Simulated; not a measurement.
# Preparing CdSe (P6_3mc) as a host crystal

Before any defect goes in: CdSe (P6_3mc) at rest, and how it screens a charge.

Calculated with an electronic-structure code; plane-wave PAW DFT, r2SCAN; relaxation of the host's cell and atoms; PAW set soft_1, in the first sound run; inputs show where later runs differ.

### Step 1. Starting point

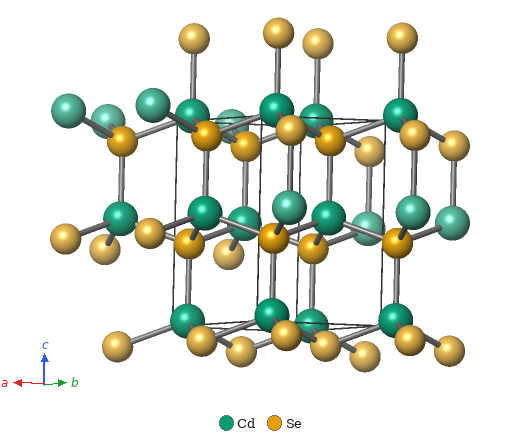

Start, viewed from a free direction; cadmium teal, selenium orange. 2×2×1 cells are drawn. Some periodic images of atoms are drawn too.

### Step 2. Host cell relaxation

Cell and atoms are relaxed together, until forces and stress fall under their thresholds.

File cell/input.yaml:

```yaml
crystal:
  lattice:
    - [4.3, 0.0, 0.0]
    - [-2.15, 3.7239092, 0.0]
    - [0.0, 0.0, 7.0]
  atoms:
    - { symbol: Cd, position: [0.333333, 0.666667, 0.0] }
    - { symbol: Cd, position: [0.666667, 0.333333, 0.5] }
    - { symbol: Se, position: [0.333333, 0.666667, 0.376] }
    - { symbol: Se, position: [0.666667, 0.333333, 0.876] }
basis:
  ecutwfc: 500
  xc_grid: 2
hamiltonian:
  xc: r2scan
  pseudopotentials: { kind: paw, paw: { folder: soft_1 } }
kpoints:
  mp_grid: { grid: [8, 8, 4] }
scf:
  occupations: { method: fixed }
  max_iter: 100
relax:
  f_tol: 0.005
  max_steps: 60
  cell: {}
output:
  forces: true
  stress: true
checkpoint:
  write: "../cell.run"
  compress: false
  write_wavefunctions: false
  write_every: 100000
```

The run is started by

```bash
dft run input.yaml --threads 32 --pin off --max-ram 56524MiB --backend cuda --events-out ev --progress --plain --runs-dir out --max-vram 78GiB
```

Numbers of over 12 decimals in the logs are rounded to 6 here.

Log:

```text
Warning: the atoms were moved onto the symmetric positions of the space group found under crystal.symmetry.tolerance 1.0e-5 (fractional; no operation is sought that the atoms, as they stand in a round [...]
Engine: dft, aarch64-unknown-linux-gnu
[...]
Pseudopotential: Cd, paw, valence charge 20, recommended cutoff 500 eV (meta_gga), soft_1/Cd.paw
Pseudopotential: Se, paw, valence charge 16, recommended cutoff 500 eV (meta_gga), soft_1/Se.paw
Functional definition: r2SCAN
[...]
Crystal: 4 atoms, lattice volume = 112.090 Å³
Basis set: ecut = 500 eV, 2827 PW (Γ), exchange–correlation on 64×64×108 points (8 copies of the dense FFT grid, shifted against one another)
Bands: 44, of which v1, the nominal top of the filled ones, is band 36 counted from 1 (35 counted from 0)
[...]
Space group: P63mc (ITA 186), of the structure as read, at distance tolerance 4.8e-5 Å
k-points: 30 of 256 (time reversal used)
[...]
SCF 4 converged in 7 iterations: F = -27495.823122 eV  dr2 = 7.39e-12
relax step   4: F+E_penalty+E_count = -27495.82312156 eV  Δ(F+E_penalty+E_count) = -1.172e-3 eV  max|allowed force component| = 5.865e-4 eV/Å  Δτ_max = 0.0000 Å  P = -0.031 GPa  Ω = 115.532 Å³  stress [...]
basis re-selected at this cell: Δ(F+E_penalty+E_count) = -1.172e-3 eV, ΔP = +0.002 GPa vs the last step (what re-selecting the basis moved, of the pressure what is left beyond the Pulay correction tha [...]
SCF converged after 7 iterations
Free energy (F): -27495.823122 eV
[...]
Fermi energy:    6.629441 eV
--- Per-component energies (eV) ---
[...]
--- Forces (eV/Å), atoms counted from 1 ---
[...]
--- Stress (GPa, compression-positive) ---
       -0.031590      -0.000000       0.000000
        0.000000      -0.031590      -0.000000
        0.000000      -0.000000      -0.029233
  P = ⅓ Tr σ = -0.0308 GPa (-0.308 kbar)
--- Band table (eV; the first three rows and the last of 30) ---
[...]
--- Relaxed structure (3 steps of the walk, 3 accepted, 1 SCFs on fresh bases) ---
[...]
```

Wall time 1.9 s (1 × NVIDIA GB200 with 32 threads of Arm Neoverse V2, shared host); peak memory 1.1 GiB.

Step by step:

| step | energy less that of the first step (eV) | largest force component (eV/Å) | pressure (GPa) | volume (Å³) |
| --- | --- | --- | --- | --- |
| 1 | 0.0000 | 0.0087 | 1.63 | 112.09 |
| 2 | -0.0124 | 0.0010 | -0.61 | 116.88 |
| 3 | -0.0156 | 0.0006 | -0.03 | 115.53 |
| 4* | -0.0168 | 0.0006 | -0.03 | 115.53 |

Relaxation steps marked * repeat the geometry before them on a plane-wave basis chosen anew for their cell, so energy and pressure can jump there.

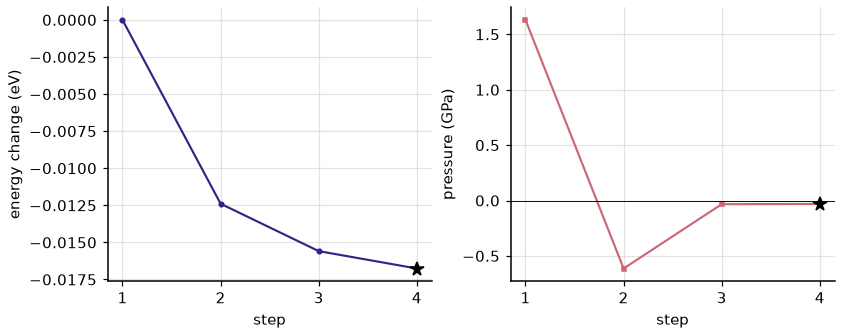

Energy and pressure along the relaxation. Stars mark steps on a basis chosen anew.

| conventional cell, symmetrised | before | after | change |
| --- | --- | --- | --- |
| a (Å) | 4.300 | 4.341 | +1.0 % |
| b (Å) | 4.300 | 4.341 | +1.0 % |
| c (Å) | 7.000 | 7.080 | +1.1 % |
| volume (Å³/atom) | 28.02 | 28.88 | +3.1 % |

Final coordinates:

```xyz
4
Lattice="4.3409 0.0000 0.0000 -2.1704 3.7593 0.0000 0.0000 0.0000 7.0797" Properties=species:S:1:pos:R:3 pbc="T T T"
Cd    0.0000    2.5062    0.0004
Cd    2.1704    1.2531    3.5402
Se    0.0000    2.5062    2.6615
Se    2.1704    1.2531    6.2014
```

This step gave:

* pressure: -0.03080 GPa

The relaxation ends with a largest force component of 5.9e-4 eV/Å and a pressure of -0.03 GPa.

### Step 3. Dielectric tensors of the host

The response to a uniform electric field gives the electronic dielectric tensor.

This step: plane-wave PAW DFPT, PBEsol; dielectric tensors, Born charges and zone-centre modes of the host; PAW set soft_1.

File eps/input.yaml:

```yaml
crystal:
  lattice:
    - [4.3408983867, 0.0, 0.0]
    - [-2.1704491933, 3.7593282781, 0.0]
    - [0.0, 0.0, 7.0796634709]
  atoms:
    - { symbol: Cd, position: [0.3333333333, 0.6666666667, 5.72239e-05] }
    - { symbol: Cd, position: [0.6666666667, 0.3333333333, 0.5000572239] }
    - { symbol: Se, position: [0.3333333333, 0.6666666667, 0.3759427761] }
    - { symbol: Se, position: [0.6666666667, 0.3333333333, 0.8759427761] }
basis:
  ecutwfc: 420
hamiltonian:
  xc: pbesol
  pseudopotentials: { kind: paw, paw: { folder: soft_1 }, xc_functional: pbe }
kpoints:
  mp_grid: { grid: [6, 6, 4] }
scf:
  occupations: { method: fixed }
  max_iter: 100
phonons:
  method: dfpt
  dielectric: true
  rigid_motions: translations
```

Log:

```text
[...]
Crystal: 4 atoms, lattice volume = 115.532 Å³
Basis set: ecut = 420 eV, 2273 PW (Γ), exchange–correlation on 60×60×96 points (8 copies of the dense FFT grid, shifted against one another)
Bands: 44, of which v1, the nominal top of the filled ones, is band 36 counted from 1 (35 counted from 0)
[...]
k-points: 47 of 144 (irreducible under 2 space group operations, time reversal used)
[...]
SCF iter   1: F=—  HF=-27220.045816 eV  |F-HF|=—  |Δ(HF+E_count)|=         —  Δρ=4.88e-2  dr2=2.84e0  ethr=3.10e-3  ⟨swp⟩=4.4  Hψ=6277  notcnv=0  defer=279
[...]
SCF iter   5: F=-27218.920525 eV  HF=-27218.920525 eV  |F-HF|=2.02e-8  |Δ(HF+E_count)|=   2.58e-7  Δρ=2.46e-6  dr2=1.19e-8  ethr=2.59e-10
SCF 1 converged in 5 iterations: F = -27218.920525 eV  dr2 = 1.19e-8
[...]
WARN: field response: inside a basis, on 14×14×8 points, no mesh in reach settles it: take ε∞, Z* and everything formed from them with what they may err, as stated (eps_inf_uncertainty, zstar_uncertai [...]
WARN: field response: ε∞ stands inside a basis, on 14×14×8 points; the force constants stand on the 6×6×4 k-mesh, whose period is 7.67 times the interband length at k = (0.0000, 0.0000, 0.0000), direc [...]
SCF converged after 11 iterations
Free energy (F): -27218.950213 eV
[...]
Fermi energy:    6.795689 eV
[...]
--- Band table (eV; the first three rows and the last of 47) ---
[...]
--- Phonons (Γ-DFPT): 4 representative perturbations + reference (Σ response iterations 23) ---
  k mesh reduced under 2 symmetry operations, with k and −k counted as one. Each operation leaves every solved perturbation unchanged. A smaller set is not considered because the run solves the response to a homogeneous field
  ASR residual: 1.229e-5 → 0.000e0 eV/Å²; symmetrization residual: 2.953e-9 eV/Å²
  ASR residual per site (eV/Å²): 9.10e-6 9.10e-6 1.23e-5 1.23e-5
  Γ frequencies (cm⁻¹): 0.00 0.00 0.00 35.46 35.46 118.72 156.64 161.06 161.06 163.00 163.00 176.09
  ε∞ (high-frequency dielectric tensor):
        8.024589     0.000000     0.000000
       -0.000000     8.024589     0.000000
        0.000000     0.000000     8.092318
  ε⁰ (static dielectric tensor: ions relaxed, cell fixed):
       11.427283     0.000000     0.000000
       -0.000000    11.427283     0.000000
        0.000000     0.000000    12.092609
  ε⁰ − ε∞ (ionic part):
        3.402694     0.000000     0.000000
        0.000000     3.402694     0.000000
        0.000000     0.000000     4.000291
  softest optical mode at Γ: 35.46 cm⁻¹; the repairs (sum rule, projections) moved no ω² at Γ by more than (0.21 cm⁻¹)²
  Born effective charges Z* (e; rows j = field, columns β = displacement):
    site 0:
         2.19236    0.00000    0.00000
         0.00000    2.19236    0.00000
        -0.00000    0.00000    2.31190
    site 1:
         2.19236    0.00000    0.00000
        -0.00000    2.19236    0.00000
        -0.00000    0.00000    2.31190
    site 2:
        -2.19236   -0.00000   -0.00000
        -0.00000   -2.19236   -0.00000
        -0.00000   -0.00000   -2.31190
    site 3:
        -2.19236   -0.00000    0.00000
        -0.00000   -2.19236   -0.00000
         0.00000   -0.00000   -2.31190
  Z* charge neutrality: 1.431e-2 e pre-enforcement
  solved inside a basis spanned on kpoints, on 14×14×8 k-points transformed towards the longest dipole, which do not settle them: ε∞ is read to err by 1.0e-1, Z* by 1.0e-1 e (field_mesh: kpoints solves on kpoints); Z* is corrected for what the basis lacks
  optical modes at Γ without the LO–TO term, one row a degenerate level:
      ω (cm⁻¹)  modes    IR ((D/Å)²/amu)
         35.46      2             0.0000
        118.72      1             0.0000
        156.64      1             5.3168
        161.06      2             9.5623
        163.00      2             0.0000
        176.09      1             0.0000
  optical modes at Γ + LO–TO along q̂ = [1.0000, 0.0000, 0.0000]:
      ω (cm⁻¹)  modes    IR ((D/Å)²/amu)
         35.46      2             0.0000
        118.72      1             0.0000
        156.64      1             5.3168
        161.06      1             4.7812
        163.00      2             0.0000
        176.09      1             0.0000
        192.20      1             4.7812
  optical modes at Γ + LO–TO along q̂ = [0.0000, 1.0000, 0.0000]:
      ω (cm⁻¹)  modes    IR ((D/Å)²/amu)
         35.46      2             0.0000
        118.72      1             0.0000
        156.64      1             5.3168
        161.06      1             4.7812
        163.00      2             0.0000
        176.09      1             0.0000
        192.20      1             4.7812
  optical modes at Γ + LO–TO along q̂ = [0.0000, 0.0000, 1.0000]:
      ω (cm⁻¹)  modes    IR ((D/Å)²/amu)
         35.46      2             0.0000
        118.72      1             0.0000
        161.06      2             9.5623
        163.00      2             0.0000
        176.09      1             0.0000
        191.48      1             5.3168
[...]
```

The job ended after 15 s (1 × NVIDIA GB200 with 32 threads; peak memory 5.4 GiB; 2.6 min of CPU time).

Electronic dielectric tensor:

```
8.02 0.00 0.00
0.00 8.02 0.00
0.00 0.00 8.09
```

Static dielectric tensor:

```
11.43  0.00  0.00
 0.00 11.43  0.00
 0.00  0.00 12.09
```

The principal values of the electronic dielectric tensor are 8.02, 8.02 and 8.09. The principal values of the static dielectric tensor are 11.43, 11.43 and 12.09.

### Step 4. Primitive cell on a dense mesh

A dense mesh gives the host's converged energy, against which the supercell's sampling is tested.

This step: plane-wave PAW DFT, r2SCAN; single point of the host's primitive cell on a dense mesh; PAW set soft_1.

File dense/input.yaml:

```yaml
crystal:
  lattice:
    - [4.3408983867, 0.0, 0.0]
    - [-2.1704491933, 3.7593282781, 0.0]
    - [0.0, 0.0, 7.0796634709]
  atoms:
    - { symbol: Cd, position: [0.3333333333, 0.6666666667, 5.72239e-05] }
    - { symbol: Cd, position: [0.6666666667, 0.3333333333, 0.5000572239] }
    - { symbol: Se, position: [0.3333333333, 0.6666666667, 0.3759427761] }
    - { symbol: Se, position: [0.6666666667, 0.3333333333, 0.8759427761] }
basis:
  ecutwfc: 500
  xc_grid: 2
hamiltonian:
  xc: r2scan
  pseudopotentials: { kind: paw, paw: { folder: soft_1 } }
kpoints:
  mp_grid: { grid: [8, 8, 4] }
scf:
  occupations: { method: fermi_dirac, width: 0.01 }
  max_iter: 80
```

Log:

```text
[...]
Crystal: 4 atoms, lattice volume = 115.532 Å³
Basis set: ecut = 500 eV, 2875 PW (Γ), exchange–correlation on 64×64×108 points (8 copies of the dense FFT grid, shifted against one another)
Bands: 41, of which v1, the nominal top of the filled ones, is band 36 counted from 1 (35 counted from 0)
[...]
k-points: 30 of 256 (time reversal used)
[...]
SCF iter   2: F=—  HF=-27495.862948 eV  |F-HF|=—  |Δ(HF+E_count)|=   7.36e-1  Δρ=2.04e-2  dr2=3.36e-1  dr2_τ=2.87e-2  ethr=3.10e-3  ⟨swp⟩=3.0  Hψ=2160  notcnv=0  defer=30
[...]
SCF iter   7: F=—  HF=-27495.823119 eV  |F-HF|=—  |Δ(HF+E_count)|=   1.40e-3  Δρ=4.62e-5  dr2=2.61e-6  dr2_τ=4.06e-8  ethr=9.57e-8  ⟨swp⟩=2.0  Hψ=1809  notcnv=0  defer=30
SCF iter   8: F=-27495.823122 eV  HF=-27495.823121 eV  |F-HF|=5.91e-8  |Δ(HF+E_count)|=   2.17e-6  Δρ=8.07e-6  dr2=9.30e-8  dr2_τ=3.31e-9  ethr=1.60e-10  ⟨swp⟩=2.0  Hψ=3450  notcnv=0
SCF 1 converged in 8 iterations: F = -27495.823122 eV  dr2 = 9.30e-8
[...]
SCF converged after 8 iterations
Free energy (F): -27495.823122 eV
[...]
Fermi energy:    7.181609 eV
[...]
```

Run time: 1.1 s. Hardware: 1 × NVIDIA GB200 with 32 threads; peak memory 1.1 GiB.

### Step 5. Self-consistent run

This step: plane-wave PAW DFT, r2SCAN; single point of the defect-free supercell, a test of its k-points; PAW set soft_1.

System of this step: CdSe (P6_3mc). The cell holds 72 atoms: 36 Cd and 36 Se. Cell: a = 13.023 Å, b = 13.023 Å, c = 14.159 Å, α = 90.0°, β = 90.0°, γ = 120.0°.

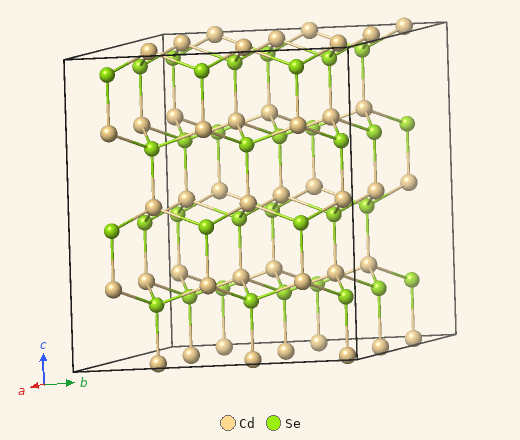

The cell of this step (cadmium orange, selenium green). Some periodic images of atoms are drawn too.

File pristine.sampling/input.yaml:

```yaml
crystal:
  lattice:
    - [13.02269516, 0.0, 0.0]
    - [-6.51134758, 11.2779848343, 0.0]
    - [0.0, 0.0, 14.1593269417]
  atoms:
    - { symbol: Cd, position: [0.1111111111, 0.2222222222, 2.8612e-05] }
    - { symbol: Cd, position: [0.2222222222, 0.1111111111, 0.250028612] }
    - { symbol: Se, position: [0.1111111111, 0.2222222222, 0.187971388] }
    - { symbol: Se, position: [0.2222222222, 0.1111111111, 0.437971388] }
    - { symbol: Cd, position: [0.1111111111, 0.2222222222, 0.500028612] }
    - { symbol: Cd, position: [0.2222222222, 0.1111111111, 0.7500286119] }
    - { symbol: Se, position: [0.1111111111, 0.2222222222, 0.687971388] }
    - { symbol: Se, position: [0.2222222222, 0.1111111111, 0.937971388] }
    - { symbol: Cd, position: [0.1111111111, 0.5555555556, 2.8612e-05] }
    - { symbol: Cd, position: [0.2222222222, 0.4444444444, 0.250028612] }
    - { symbol: Se, position: [0.1111111111, 0.5555555556, 0.187971388] }
    - { symbol: Se, position: [0.2222222222, 0.4444444444, 0.437971388] }
    - { symbol: Cd, position: [0.1111111111, 0.5555555556, 0.500028612] }
    - { symbol: Cd, position: [0.2222222222, 0.4444444444, 0.7500286119] }
    - { symbol: Se, position: [0.1111111111, 0.5555555556, 0.687971388] }
    - { symbol: Se, position: [0.2222222222, 0.4444444444, 0.937971388] }
    - { symbol: Cd, position: [0.1111111111, 0.8888888889, 2.8612e-05] }
    - { symbol: Cd, position: [0.2222222222, 0.7777777778, 0.250028612] }
    - { symbol: Se, position: [0.1111111111, 0.8888888889, 0.187971388] }
    - { symbol: Se, position: [0.2222222222, 0.7777777778, 0.437971388] }
    - { symbol: Cd, position: [0.1111111111, 0.8888888889, 0.500028612] }
    - { symbol: Cd, position: [0.2222222222, 0.7777777778, 0.7500286119] }
    - { symbol: Se, position: [0.1111111111, 0.8888888889, 0.687971388] }
    - { symbol: Se, position: [0.2222222222, 0.7777777778, 0.937971388] }
    - { symbol: Cd, position: [0.4444444444, 0.2222222222, 2.8612e-05] }
    - { symbol: Cd, position: [0.5555555556, 0.1111111111, 0.250028612] }
    - { symbol: Se, position: [0.4444444444, 0.2222222222, 0.187971388] }
    - { symbol: Se, position: [0.5555555556, 0.1111111111, 0.437971388] }
    - { symbol: Cd, position: [0.4444444444, 0.2222222222, 0.500028612] }
    - { symbol: Cd, position: [0.5555555556, 0.1111111111, 0.7500286119] }
    - { symbol: Se, position: [0.4444444444, 0.2222222222, 0.687971388] }
    - { symbol: Se, position: [0.5555555556, 0.1111111111, 0.937971388] }
    - { symbol: Cd, position: [0.4444444444, 0.5555555556, 2.8612e-05] }
    - { symbol: Cd, position: [0.5555555556, 0.4444444444, 0.250028612] }
    - { symbol: Se, position: [0.4444444444, 0.5555555556, 0.187971388] }
    - { symbol: Se, position: [0.5555555556, 0.4444444444, 0.437971388] }
    - { symbol: Cd, position: [0.4444444444, 0.5555555556, 0.500028612] }
    - { symbol: Cd, position: [0.5555555556, 0.4444444444, 0.7500286119] }
    - { symbol: Se, position: [0.4444444444, 0.5555555556, 0.687971388] }
    - { symbol: Se, position: [0.5555555556, 0.4444444444, 0.937971388] }
    - { symbol: Cd, position: [0.4444444444, 0.8888888889, 2.8612e-05] }
    - { symbol: Cd, position: [0.5555555556, 0.7777777778, 0.250028612] }
    - { symbol: Se, position: [0.4444444444, 0.8888888889, 0.187971388] }
    - { symbol: Se, position: [0.5555555556, 0.7777777778, 0.437971388] }
    - { symbol: Cd, position: [0.4444444444, 0.8888888889, 0.500028612] }
    - { symbol: Cd, position: [0.5555555556, 0.7777777778, 0.7500286119] }
    - { symbol: Se, position: [0.4444444444, 0.8888888889, 0.687971388] }
    - { symbol: Se, position: [0.5555555556, 0.7777777778, 0.937971388] }
    - { symbol: Cd, position: [0.7777777778, 0.2222222222, 2.8612e-05] }
    - { symbol: Cd, position: [0.8888888889, 0.1111111111, 0.250028612] }
    - { symbol: Se, position: [0.7777777778, 0.2222222222, 0.187971388] }
    - { symbol: Se, position: [0.8888888889, 0.1111111111, 0.437971388] }
    - { symbol: Cd, position: [0.7777777778, 0.2222222222, 0.500028612] }
    - { symbol: Cd, position: [0.8888888889, 0.1111111111, 0.7500286119] }
    - { symbol: Se, position: [0.7777777778, 0.2222222222, 0.687971388] }
    - { symbol: Se, position: [0.8888888889, 0.1111111111, 0.937971388] }
    - { symbol: Cd, position: [0.7777777778, 0.5555555556, 2.8612e-05] }
    - { symbol: Cd, position: [0.8888888889, 0.4444444444, 0.250028612] }
    - { symbol: Se, position: [0.7777777778, 0.5555555556, 0.187971388] }
    - { symbol: Se, position: [0.8888888889, 0.4444444444, 0.437971388] }
    - { symbol: Cd, position: [0.7777777778, 0.5555555556, 0.500028612] }
    - { symbol: Cd, position: [0.8888888889, 0.4444444444, 0.7500286119] }
    - { symbol: Se, position: [0.7777777778, 0.5555555556, 0.687971388] }
    - { symbol: Se, position: [0.8888888889, 0.4444444444, 0.937971388] }
    - { symbol: Cd, position: [0.7777777778, 0.8888888889, 2.8612e-05] }
    - { symbol: Cd, position: [0.8888888889, 0.7777777778, 0.250028612] }
    - { symbol: Se, position: [0.7777777778, 0.8888888889, 0.187971388] }
    - { symbol: Se, position: [0.8888888889, 0.7777777778, 0.437971388] }
    - { symbol: Cd, position: [0.7777777778, 0.8888888889, 0.500028612] }
    - { symbol: Cd, position: [0.8888888889, 0.7777777778, 0.7500286119] }
    - { symbol: Se, position: [0.7777777778, 0.8888888889, 0.687971388] }
    - { symbol: Se, position: [0.8888888889, 0.7777777778, 0.937971388] }
basis:
  ecutwfc: 500
  xc_grid: 2
hamiltonian:
  xc: r2scan
  pseudopotentials: { kind: paw, paw: { folder: soft_1 } }
kpoints:
  mp_grid: { grid: [1, 1, 1], shift: [0.25, 0.25, 0.25] }
scf:
  occupations: { method: fermi_dirac, width: 0.01 }
  max_iter: 80
```

Log:

```text
[...]
Crystal: 72 atoms, lattice volume = 2079.577 Å³
Basis set: ecut = 500 eV, 52785 PW (Γ), exchange–correlation on 192×192×216 points (8 copies of the dense FFT grid, shifted against one another)
Bands: 720, of which v1, the nominal top of the filled ones, is band 648 counted from 1 (647 counted from 0)
[...]
k-points: 1
[...]
SCF iter   2: F=—  HF=-494926.615308 eV  |F-HF|=—  |Δ(HF+E_count)|=    1.34e1  Δρ=2.05e-2  dr2=6.21e0  dr2_τ=5.13e-1  ethr=3.10e-3  ⟨swp⟩=3.0  Hψ=1157  notcnv=0  defer=68
[...]
SCF iter   8: F=—  HF=-494925.805735 eV  |F-HF|=—  |Δ(HF+E_count)|=   1.66e-2  Δρ=8.69e-6  dr2=1.99e-6  dr2_τ=7.34e-8  ethr=4.06e-9  ⟨swp⟩=2.0  Hψ=1156  notcnv=0  defer=68
SCF iter   9: F=-494925.805737 eV  HF=-494925.805737 eV  |F-HF|=4.54e-9  |Δ(HF+E_count)|=   1.81e-6  Δρ=2.04e-6  dr2=1.03e-7  dr2_τ=1.33e-9  ethr=7.72e-11  ⟨swp⟩=3.0  Hψ=1866  notcnv=0
SCF 1 converged in 9 iterations: F = -494925.805737 eV  dr2 = 1.03e-7
[...]
SCF converged after 9 iterations
Free energy (F): -494925.805737 eV
[...]
Fermi energy:    7.674396 eV
[...]
```

Elapsed: 1.9 s, on 1 × NVIDIA GB200 with 32 threads; peak memory 1.5 GiB; 5.1 s of CPU time.

This step gave:

```
energy over dense mesh : -0.01374 eV/atom
```

(Part 1 of 2 ends here.)

[Logs are printed without paths, hosts, clocks, repeated set-up lines and the standing remarks that a program may print on its own settings, such as how far it seeks lower states.]

[Hosts, paths, dates, database ids (printed as entryN), source tags and the programs' standing remarks are cut or masked in the printed files.]

[Runs of the host that timed out are not shown.]

[For some hosts the program warned that the k-mesh of the response run may be too coarse for force constants and the static dielectric constant; such warnings are not always shown.]
